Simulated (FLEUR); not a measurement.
# Collinear magnetic orders of CeAs with FLEUR

A self-consistent run ends on one state, which hangs on the start. Several orders of CeAs are started in FLEUR and their energies compared.

Method: PBE with U = 6.7 eV, J = 0.7 eV on Ce f; all-electron FLAPW, Dirac cores, scalar-relativistic bands, in FLEUR MaX-R8.1.

## Step 1: The starting structure

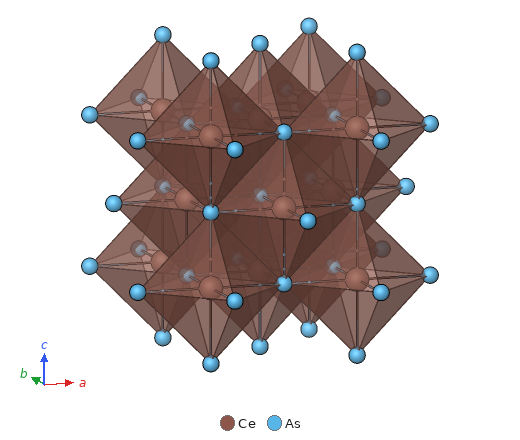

Start, viewed slightly off an axis; cerium brown, arsenic blue. This picture shows the conventional cell, with its axes. Some periodic images of atoms are drawn too.

As a file:

```xyz
2
Lattice="0.0000 3.0300 3.0300 3.0300 0.0000 3.0300 3.0300 3.0300 0.0000" Properties=species:S:1:pos:R:3 pbc="T T T"
Ce    0.0000    0.0000    0.0000
As    3.0300    3.0300    3.0300
```

## Step 2: Start 1: ferro +

The parallel start is the test of whether parallel moments hold. A Hubbard U acts on the open shell, since semilocal functionals spread its electrons too much.

The file n_mmp_mat seeds the f occupations with whole cubic orbitals by Hund's first rule, so that the U acts from the first pass. inpgen writes inp.xml from crystal.txt; cutoffs, mixing, functional, smearing and local orbitals are then set in the file. The k list default-1 (kpts.xml, not shown) is a Γ-centred 6×6×6 mesh; where the ranks do not divide the number of points, some are split in two of half the weight.

inp.xml

```
<?xml version="1.0" encoding="UTF-8" standalone="no"?>
<fleurInput fleurInputVersion="0.39">
   <comment>
      CeAs
   </comment>
   <calculationSetup>
      <cutoffs Kmax="3.6" Gmax="10.8" GmaxXC="10.8" numbands="0"/>
      <scfLoop itmax="130" minDistance="0.0001" maxIterBroyd="15" imix="Anderson" alpha="0.05" precondParam="0.0" spinf="2.0" sdNocoIR="T"/>
      <coreElectrons ctail="T" frcor="F" kcrel="0" coretail_lmax="0"/>
      <xcFunctional name="pbe" relativisticCorrections="F"/>
      <magnetism jspins="2"/>
      <soc l_soc="F" theta="0.0" phi="0.0" spav="F"/>
      <expertModes spex="0" secvar="F"/>
      <geometryOptimization l_f="F" forcealpha="1.0" forcemix="BFGS" epsdisp="0.00001" epsforce="0.00001"/>
      <ldaU l_linMix="F" mixParam="0.05" spinf="1.0"/>
   </calculationSetup>
   <cell>
      <bzIntegration valenceElectrons="27.0" mode="hist" fermiSmearingEnergy="0.00183747">
         <kPointListSelection listName="default-1"/>
         <xi:include xmlns:xi="http://www.w3.org/2001/XInclude" href="kpts.xml"> </xi:include>
      </bzIntegration>
      <xi:include xmlns:xi="http://www.w3.org/2001/XInclude" href="sym.xml"> </xi:include>
      <bulkLattice scale="1.0">
         <bravaisMatrix>
            <row-1>    0.0000000000000000     5.7258701575379991     5.7258701575379991</row-1>
            <row-2>    5.7258701575379991     0.0000000000000000     5.7258701575379991</row-2>
            <row-3>    5.7258701575379991     5.7258701575379991     0.0000000000000000</row-3>
         </bravaisMatrix>
      </bulkLattice>
   </cell>
   <atomSpecies>
      <species name="Cerium (Ce1.001" element="Ce" atomicNumber="58">
         <mtSphere radius="2.79" gridPoints="923" logIncrement="0.014"/>
         <atomicCutoffs lmax="10" lnonsphr="8"/>
         <electronConfig flipSpins="F">
            <coreConfig>(1s1/2) (2s1/2) (2p1/2) (2p3/2) (3s1/2) (3p1/2) (3p3/2) (4s1/2) (3d3/2) (3d5/2) (4p1/2) (4p3/2) (4d3/2) (4d5/2)</coreConfig>
            <valenceConfig>(5s1/2) (5p1/2) (5p3/2) (6s1/2) (5d3/2) (5d5/2) (4f5/2) (4f7/2)</valenceConfig>
            <stateOccupation state="(5d3/2)" spinUp="0.2" spinDown="0.2"/>
            <stateOccupation state="(5d5/2)" spinUp="0.3005" spinDown="0.2995"/>
            <stateOccupation state="(4f5/2)" spinUp="0.4285714285714" spinDown="0.0"/>
            <stateOccupation state="(4f7/2)" spinUp="0.5714285714286" spinDown="0.0"/>
         </electronConfig>
         <energyParameters s="6" p="6" d="5" f="4"/>
         <ldaU l="3" U="6.7" J="0.7" l_amf="F"/>
         <lo type="SCLO" l="0" n="5" eDeriv="0"/>
         <lo type="SCLO" l="1" n="5" eDeriv="0"/>
      </species>
      <species name="Arsenic (As)" element="As" atomicNumber="33">
         <mtSphere radius="2.79" gridPoints="923" logIncrement="0.014"/>
         <atomicCutoffs lmax="10" lnonsphr="8"/>
         <electronConfig flipSpins="F">
            <coreConfig>(1s1/2) (2s1/2) (2p1/2) (2p3/2) (3s1/2) (3p1/2) (3p3/2)</coreConfig>
            <valenceConfig>(4s1/2) (3d3/2) (3d5/2) (4p1/2) (4p3/2)</valenceConfig>
            <stateOccupation state="(4p1/2)" spinUp="0.500000" spinDown="0.500000"/>
            <stateOccupation state="(4p3/2)" spinUp="1.000000" spinDown="1.000000"/>
         </electronConfig>
         <energyParameters s="4" p="4" d="3" f="4"/>
      </species>
   </atomSpecies>
   <atomGroups>
      <atomGroup species="Cerium (Ce1.001">
         <relPos label="                   1">.0000000000 .0000000000 .0000000000</relPos>
         <force calculate="T" relaxXYZ="TTT"/>
      </atomGroup>
      <atomGroup species="Arsenic (As)">
         <relPos label="                   2">1.000/2.000 1.000/2.000 1.000/2.000</relPos>
         <force calculate="T" relaxXYZ="TTT"/>
      </atomGroup>
   </atomGroups>
   <output dos="F" band="F" slice="F">
      <bandDOS minEnergy="-.5*Htr" maxEnergy="0.5*Htr" sigma="0.015" storeEVData="T"/>
      <plotting iplot="0" polar="F">
         <plot TwoD="T" vec1="  1.0  0.0  0.0" vec2="  0.0  1.0  0.0" vec3="  0.0  0.0  1.0" zero="  0.0  0.0  0.0" file="plot"/>
      </plotting>
      <moessbauerParams electricFieldGradient="F" isomerShift="F" coreHyperfine="F" valenceHyperfine="F"/>
   </output>
</fleurInput>
```

crystal.txt

```
CeAs
&input film=F cartesian=F /
0.00000000000  3.03000000000  3.03000000000
3.03000000000  0.00000000000  3.03000000000
3.03000000000  3.03000000000  0.00000000000
1.8897261246
1.0 1.0 1.0

2
58 0.00000000000  0.00000000000  0.00000000000 : 1.001
33 0.50000000000  0.50000000000  0.50000000000

&kpt div1=6 div2=6 div3=6 gamma=T /
```

Started as:

```sh
OMP_NUM_THREADS=1 inpgen -f crystal.txt > inpgen.log  # inp.xml is then edited as shown
OMP_NUM_THREADS=1 mpirun -n 4 fleur_MPI > fleur.log
```

The program printed:

```text
Welcome to FLEUR        (www.flapw.de)
      MaX-Release 8.1          (www.max-centre.eu)

 ========== k-point set info ==========
 Selected k-point list: default-1
 k-point list type: mesh
 6 x 6 x 6
 Number of k points: 16

 ------------Calculation Setup---------------------------
 Number of MPI-tasks      :            4
 Number of PE/node        :            4
 Number of OMP-threads    :            1
 k-points in parallel     :            4
 pe's per k-point         :            1
 No of k-point loops      :            4
 Eigenvalue solver        :       lapack
 Number of basis functions:          319
 Approximate size of matrices (H+S) per k-point:         0.002 GB
 --------------------------------------------------------
 Iteration:     1   Distance:      17.46362683 me/bohr^3
 Iteration:     2   Distance:      16.54490818 me/bohr^3
 Iteration:     3   Distance:       5.17597210 me/bohr^3
 Iteration:     4   Distance:       1.56707066 me/bohr^3
 Iteration:     5   Distance:       1.31278441 me/bohr^3
 Iteration:     6   Distance:       0.13149994 me/bohr^3
 Iteration:     7   Distance:       0.12813165 me/bohr^3
 Iteration:     8   Distance:       0.02597590 me/bohr^3
 Iteration:     9   Distance:       0.02851342 me/bohr^3
 Iteration:    10   Distance:       0.01410393 me/bohr^3
 Iteration:    11   Distance:       0.00291703 me/bohr^3
 Iteration:    12   Distance:       0.00278913 me/bohr^3
 Iteration:    13   Distance:       0.00084035 me/bohr^3
 Iteration:    14   Distance:       0.00029147 me/bohr^3
 Iteration:    15   Distance:       0.00010948 me/bohr^3
 Iteration:    16   Distance:       0.00010552 me/bohr^3
 Iteration:    17   Distance:       0.00005522 me/bohr^3

 ********************************************************************
 Run finished successfully
 Stop message:
   all done
 ********************************************************************

--- out.xml (last complete iteration) ---
<iteration numberForCurrentRun="   17" overallNumber="   17">
         [... left out ...]
         <bandgap value="0.0549199923" units="eV"/>
         <sumValenceSingleParticleEnergies value="-11.7431348684" units="Htr"/>
         <FermiEnergy value="0.3095443267" units="Htr"/>
         <valenceDensity>
            <mtCharges spin="1">
               <mtCharge atomType="1" total="5.3071979" s="1.0301087" p="2.8781455" d="0.3705426" f="1.0257940"/>
               <mtCharge atomType="2" total="7.3353462" s="0.8331379" p="1.4814409" d="5.0098864" f="0.0075484"/>
            </mtCharges>
            <mtCharges spin="2">
               <mtCharge atomType="1" total="4.3045271" s="1.0291001" p="2.8741333" d="0.3574644" f="0.0410969"/>
               <mtCharge atomType="2" total="7.3534853" s="0.8344493" p="1.4986180" d="5.0096828" f="0.0075098"/>
            </mtCharges>
            <spinDependentCharge spin="1" total="14.0072892" interstitial="1.3647451" mtSpheres="12.6425441"/>
            <spinDependentCharge spin="2" total="12.9927108" interstitial="1.3346984" mtSpheres="11.6580124"/>
            <totalCharge value="27.0000000000"/>
         </valenceDensity>
         [... left out ...]
         <allElectronCharges>
            <spinDependentCharge spin="1" total="46.0072892" interstitial="1.3648195" mtSpheres="44.6424696"/>
            <spinDependentCharge spin="2" total="44.9927108" interstitial="1.3347746" mtSpheres="43.6579363"/>
            <totalCharge value="90.9999999798"/>
         </allElectronCharges>
         <magneticMomentsInMTSpheres units="muBohr">
            <globalMagMoment atomType="1" vec="0.00000   0.00000   1.00267"/>
            <localMagMoment atomType="1" vec="0.00000   0.00000   1.00267"/>
            <globalMagMoment atomType="2" vec="0.00000   0.00000  -0.01814"/>
            <localMagMoment atomType="2" vec="0.00000   0.00000  -0.01814"/>
         </magneticMomentsInMTSpheres>
         <moessbauerParams unitsHFF="kG" unitsIS="e/bohr^3" unitsEFG="Htr/bohr^2">
         </moessbauerParams>
         <totalEnergy value="   -11126.5436465351" units="Htr">
            <sumOfEigenvalues value="    -6771.4631102653">
               <coreElectrons value="-6759.7199753969"/>
               <valenceElectrons value="-11.7431348684"/>
            </sumOfEigenvalues>
            <densityCoulombPotentialIntegral value="-18211.2911393704"/>
            <densityEffectivePotentialIntegral value="-18595.2123358593"/>
            <chargeDenXCDenIntegral value="-294.2616006384"/>
            <FockExchangeEnergyValence value="0.0000000000"/>
            <FockExchangeEnergyCore value="0.0000000000"/>
            <atomTypeDependentContributions atomType="1">
               <electronNucleiInteractionDifferentMTs value="10781.2851303718"/>
               <MadelungTerm value="-31.4808273928"/>
            </atomTypeDependentContributions>
            <atomTypeDependentContributions atomType="2">
               <electronNucleiInteractionDifferentMTs value="2730.1256133315"/>
               <MadelungTerm value="-7.6000191052"/>
            </atomTypeDependentContributions>
            <dftUCorrection value="-0.1058883958"/>
            <tkbTimesEntropy value="0.0000545859"/>
            <freeEnergy value="-11126.5437011211"/>
            <extrapolationTo0K value="-11126.5436738281"/>
         </totalEnergy>
         <ldaUDensityMatrix>
            <densityMatrixFor spin="1" atomType="1" uIndex="1" l="3" U="6.70000000" J="0.70000000">
               (+0.00930,+0.00000) (+0.00000,+0.00000) (+0.00000,+0.00000) (+0.00000,+0.00000) (+0.00466,+0.00000) (+0.00000,+0.00000) (+0.00000,+0.00000)
               (+0.00000,+0.00000) (+0.49025,+0.00000) (+0.00000,+0.00000) (+0.00000,+0.00000) (+0.00000,+0.00000) (-0.48696,+0.00000) (+0.00000,+0.00000)
               (+0.00000,+0.00000) (+0.00000,+0.00000) (+0.00689,+0.00000) (+0.00000,+0.00000) (+0.00000,+0.00000) (+0.00000,+0.00000) (+0.00466,+0.00000)
               (+0.00000,+0.00000) (+0.00000,+0.00000) (+0.00000,+0.00000) (+0.01290,+0.00000) (+0.00000,+0.00000) (+0.00000,+0.00000) (+0.00000,+0.00000)
               (+0.00466,+0.00000) (+0.00000,+0.00000) (+0.00000,+0.00000) (+0.00000,+0.00000) (+0.00689,+0.00000) (+0.00000,+0.00000) (+0.00000,+0.00000)
               (+0.00000,+0.00000) (-0.48696,+0.00000) (+0.00000,+0.00000) (+0.00000,+0.00000) (+0.00000,+0.00000) (+0.49025,+0.00000) (+0.00000,+0.00000)
               (+0.00000,+0.00000) (+0.00000,+0.00000) (+0.00466,+0.00000) (+0.00000,+0.00000) (+0.00000,+0.00000) (+0.00000,+0.00000) (+0.00930,+0.00000)
            </densityMatrixFor>
            <densityMatrixFor spin="2" atomType="1" uIndex="1" l="3" U="6.70000000" J="0.70000000">
               (+0.00764,+0.00000) (+0.00000,+0.00000) (+0.00000,+0.00000) (+0.00000,+0.00000) (+0.00323,+0.00000) (+0.00000,+0.00000) (+0.00000,+0.00000)
               (+0.00000,+0.00000) (+0.00186,+0.00000) (+0.00000,+0.00000) (+0.00000,+0.00000) (+0.00000,+0.00000) (+0.00161,+0.00000) (+0.00000,+0.00000)
               (+0.00000,+0.00000) (+0.00000,+0.00000) (+0.00597,+0.00000) (+0.00000,+0.00000) (+0.00000,+0.00000) (+0.00000,+0.00000) (+0.00323,+0.00000)
               (+0.00000,+0.00000) (+0.00000,+0.00000) (+0.00000,+0.00000) (+0.01014,+0.00000) (+0.00000,+0.00000) (+0.00000,+0.00000) (+0.00000,+0.00000)
               (+0.00323,+0.00000) (+0.00000,+0.00000) (+0.00000,+0.00000) (+0.00000,+0.00000) (+0.00597,+0.00000) (+0.00000,+0.00000) (+0.00000,+0.00000)
               (+0.00000,+0.00000) (+0.00161,+0.00000) (+0.00000,+0.00000) (+0.00000,+0.00000) (+0.00000,+0.00000) (+0.00186,+0.00000) (+0.00000,+0.00000)
               (+0.00000,+0.00000) (+0.00000,+0.00000) (+0.00323,+0.00000) (+0.00000,+0.00000) (+0.00000,+0.00000) (+0.00000,+0.00000) (+0.00764,+0.00000)
            </densityMatrixFor>
         </ldaUDensityMatrix>
         <ldaUDensityMatrixConvergence>
            <distance spin="1" distance="0.000001"/>
            <distance spin="2" distance="0.000000"/>
         </ldaUDensityMatrixConvergence>
         <densityConvergence units="me/bohr^3">
            <chargeDensity spin="1" distance="0.0000466422"/>
            <chargeDensity spin="2" distance="0.0000292979"/>
            <overallChargeDensity distance="0.0000552213"/>
            <spinDensity distance="0.0000549393"/>
         </densityConvergence>
      </iteration>
```

It took 13 s on 4 MPI ranks of Arm Neoverse V1, shared host; peak memory 0.24 GiB.

Spin moment in the muffin-tin sphere by atom:

```
atom  spin moment in the muffin-tin sphere (μB)
 Ce1                                       1.00
 As2                                      -0.02
```

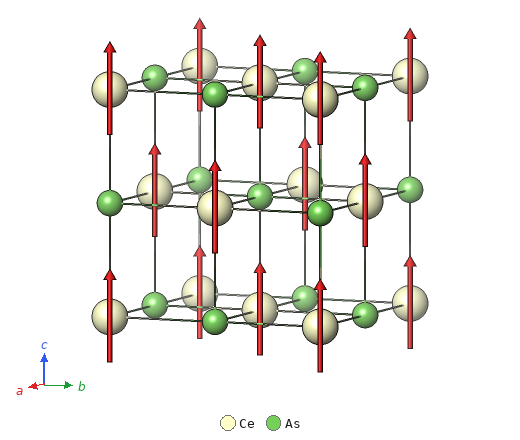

Spin moment in the muffin-tin sphere as arrows, the longest 1.00 μB. Up and down stand for the sign. Arrows give size and sign along the axis of quantisation, drawn up and down the page. Some periodic images of atoms are drawn too.

Numbers from this step:

| Quantity | Value |
| --- | --- |
| free energy | -302768.6782 eV |
| program's band gap on this mesh (in a metal only a level spacing) | 0.05492 eV |
| magnetization | 1.015 μB |
| final state | ferromagnetic |

After 17 cycles the largest moment stands at 1.00 μB.

(Continued in part 2 of 3.)

[Logs and program files are shortened in this print: banners, set-up blocks, solver, clock and traceback lines can be left out without a mark of their own.]

[Logs are printed without paths, hosts, clocks, repeated set-up lines and the standing remarks that a program may print on its own settings, such as how far it seeks lower states.]

[Hosts, paths, dates, database ids (printed as entryN), source tags and the programs' standing remarks are cut or masked in the printed files.]

[Where a cell is said to come from a database of computed structures, the database is the Materials Project.]
